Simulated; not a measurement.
**Run report: C$_{2}$H$_{9}$AlS, single-point calculation**

- system: C$_{2}$H$_{9}$AlS
- method: RKS PBE0-D4/def2-TZVPP

The geometry is a transition state. The reaction was set up to form Al1–H6 and S2–H5 and to break Al1–S2 and H5–H6 (atoms counted from 1 in the order of the input); sticks are drawn by distance alone. The geometry comes from this level: PBE0-D4/def2-TZVP.

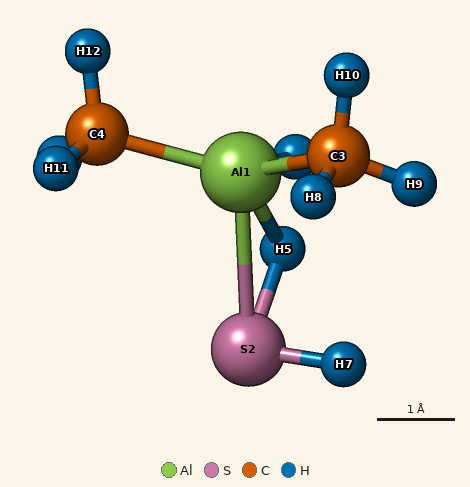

*The structure (ball-and-stick view, seen at a tilt; atoms are numbered from 1 in the order of the input). Sticks mark near contacts.*

Input
```yaml
crystal:
  periodic: [false, false, false]
  atoms:
    - {symbol: Al, position_ang: [-0.106128, -0.150563, -0.172916]}
    - {symbol: S, position_ang: [1.771852, 1.196107, -1.024204]}
    - {symbol: C, position_ang: [-1.319357, 1.001851, 0.832666]}
    - {symbol: C, position_ang: [0.657878, -1.861063, 0.371653]}
    - {symbol: H, position_ang: [0.605922, 0.522584, -1.795674]}
    - {symbol: H, position_ang: [-0.424878, -0.124378, -1.843368]}
    - {symbol: H, position_ang: [1.083440, 2.348261, -0.964387]}
    - {symbol: H, position_ang: [-0.864631, 1.317579, 1.777071]}
    - {symbol: H, position_ang: [-1.591101, 1.903197, 0.276604]}
    - {symbol: H, position_ang: [-2.249028, 0.479699, 1.079433]}
    - {symbol: H, position_ang: [1.184789, -1.767664, 1.326566]}
    - {symbol: H, position_ang: [-0.119480, -2.620852, 0.500350]}
    - {symbol: H, position_ang: [1.370622, -2.244657, -0.363795]}
basis:
  gaussian: {orbitals: def2-TZVPP}
hamiltonian: {xc: pbe0, dispersion: d4}
output: {orbitals: {seedname: orbitals}}
```

Hardware: 4 threads of Arm Neoverse V2, 23 GiB of memory available, shared host.

Launch command:
```bash
dft run in.yaml --threads 4 --pin off --events-out ev --progress --plain --max-ram 9574MiB
```

Log
```
Functional definition: PBE0
  name "PBE0"
  cite "Adamo & Barone, J. Chem. Phys. 110, 6158 (1999) doi:10.1063/1.478522"
  cite "Perdew, Burke & Ernzerhof, Phys. Rev. Lett. 77, 3865 (1996) doi:10.1103/PhysRevLett.77.3865"
  parent pbe
  parameter a = 0.25
  parameter kappa = 0.804
  parameter beta = 0.06672455060314922
  exchange = (1 - a)*pbe_x(kappa = kappa, mu = beta*pi^2/3) + a*exact_x
  correlation = pbe_c(beta = beta)
1506 factors; their error is unknown
mean field evaluation 1: about -19633.4886 eV, gradient 7.1e1 eV
mean field evaluation 2: about -19628.4974 eV, gradient 7.7e1 eV
mean field evaluation 4: about -19644.9385 eV, gradient 3.2e0 eV
mean field evaluation 8: about -19644.9607 eV, gradient 3.3e-2 eV
mean field evaluation 16: about -19644.9705 eV, gradient 6.0e-5 eV
mean field -19644.97050319 eV, -721.9393501531 hartree, gradient 6.0e-5 eV, S^2 0.000000; 0 other end points of the search recorded, 0 dependent functions left out
reference -19644.97053772 eV, -721.9393514220 hartree; 25, 25 occupied and 247, 247 virtual orbitals, 1506 factors
Total energy: -19645.18798830 eV, -721.9473425832 hartree
```

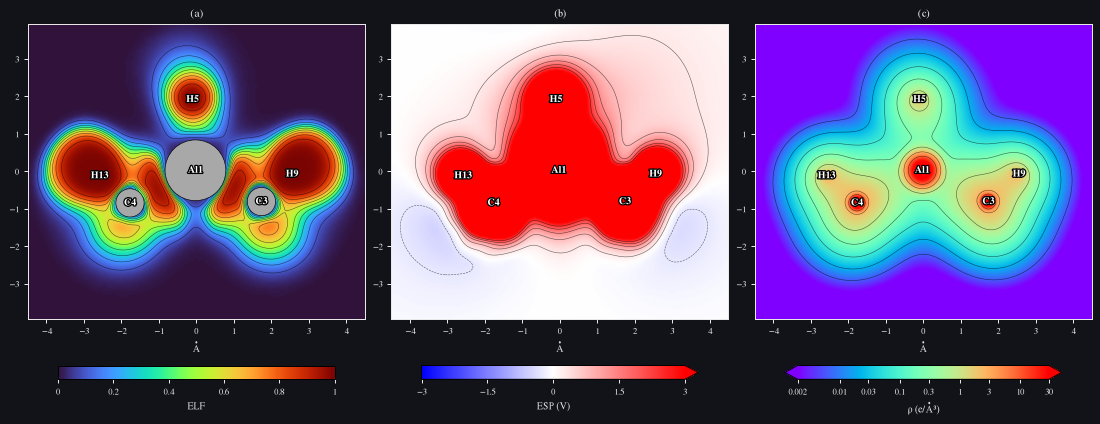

*(a) ELF; (b) molecular electrostatic potential; (c) electron density on the plane of atoms Al1, C4 and H13. Grey discs, where drawn, cover atomic cores.*

Atoms in the plane: Al, C and H. C–Al (1.95 Å): ρ is about 0.72 e/Å³ halfway; the ELF peaks at about 0.95 between the atoms, which marks a shared but strongly polarised pair.

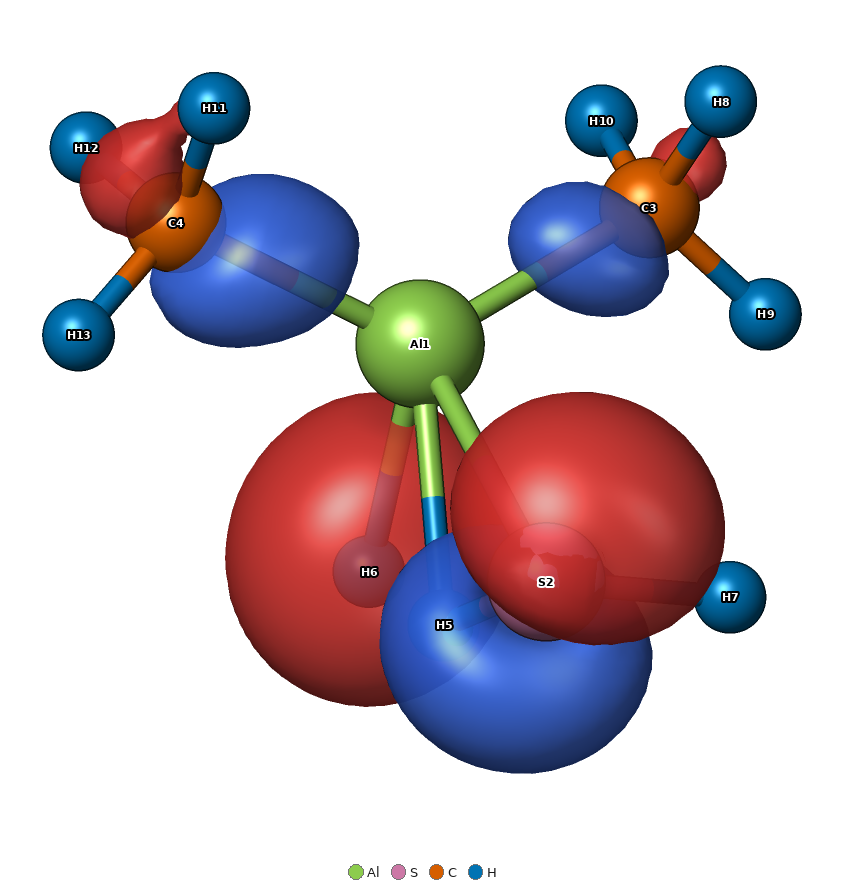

*One frontier orbital at ±0.15 Å⁻³ᐟ² (red and blue are the two phases), seen at a tilt.*

The HOMO, at −7.51 eV. It lies mainly on S2 (35 %), H6 (25 %) and Al1 (15 %).

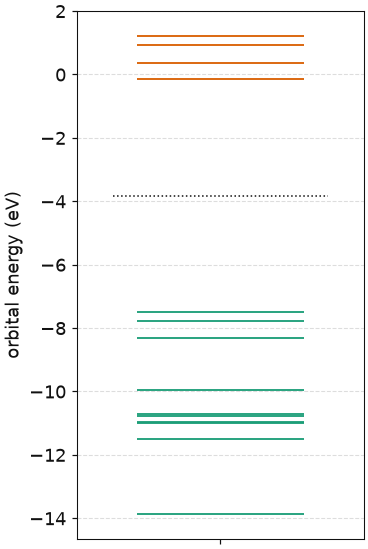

*Orbital energies near the frontier; the dotted line parts filled from empty levels, and levels within 0.02 eV of each other stand side by side.*

Highest filled −7.51 eV, lowest empty −0.15 eV, 7.36 eV apart.

Key numbers

| quantity | value |
| --- | --- |
| outcome | converged |
| total energy | −19645.1880 eV |
| mean-field energy | −19644.9705 eV |
| dispersion energy | −0.2175 eV |
| SCF solution under orbital rotations | stable |
| HOMO | −7.51 eV |
| LUMO | −0.15 eV |
| wall time | 3 s (CPU time 11 s) |
| peak memory | 0.69 GiB |
